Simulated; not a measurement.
# Sr₃SnO: zone-centre modes as displacements

Sr₃SnO, cubic, space group Pm3̄m (No. 221). Drawn are three of the zone-centre modes. The arrows give direction and relative size of each atom's displacement. Modes computed with PBEsol, with spin–orbit coupling by linear response (a plane-wave cutoff of 420 eV and 8 × 8 × 8 k-points), at the computed lattice constants.

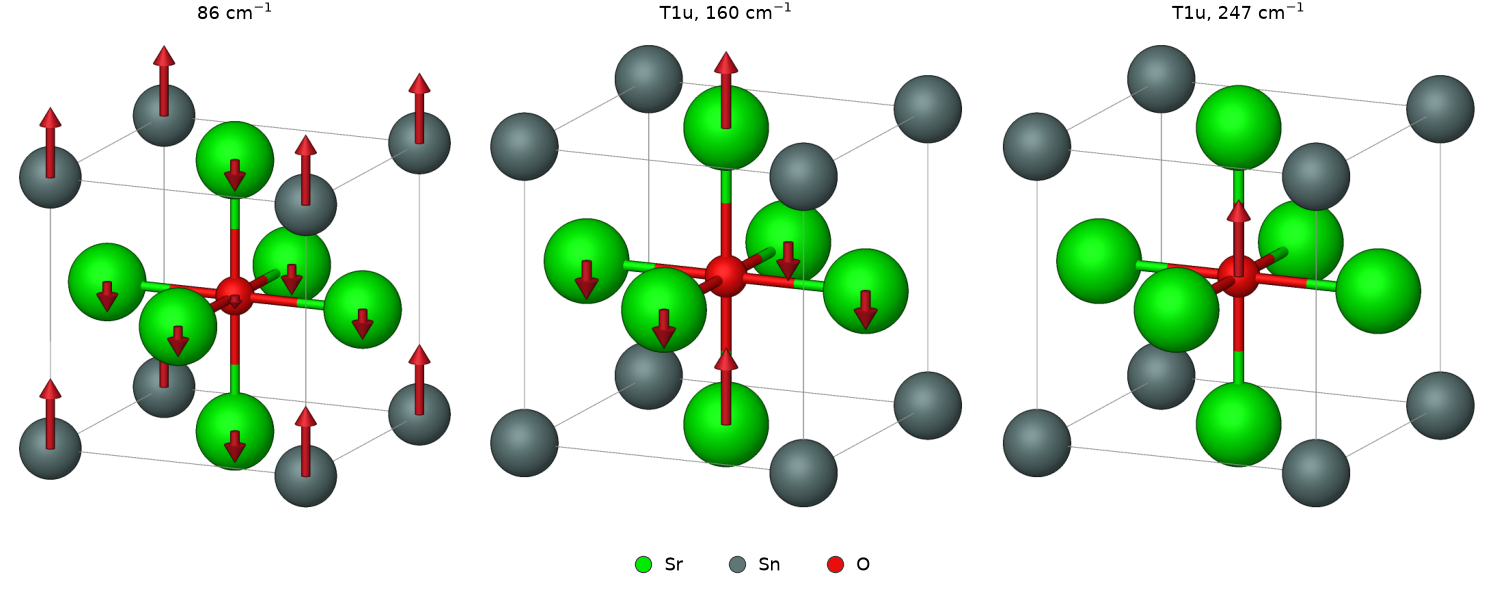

- The mode at 86 cm⁻¹ is threefold, so the motion can also point elsewhere; in it Sn has 70 % of the kinetic energy.
- The T1u mode at 160 cm⁻¹ is threefold, so the motion can also point elsewhere; in it only Sr atoms move.
- The T1u mode at 247 cm⁻¹ is threefold, so the motion can also point elsewhere; in it O has 96 % of the kinetic energy.

Cost of the run (DFPT phonons, PBEsol, spin-orbit, Sr3SnO, 5 atoms, k-mesh 8×8×8, cutoff 420 eV): 4 min of wall time on 8 threads of Arm Neoverse V1, shared host.
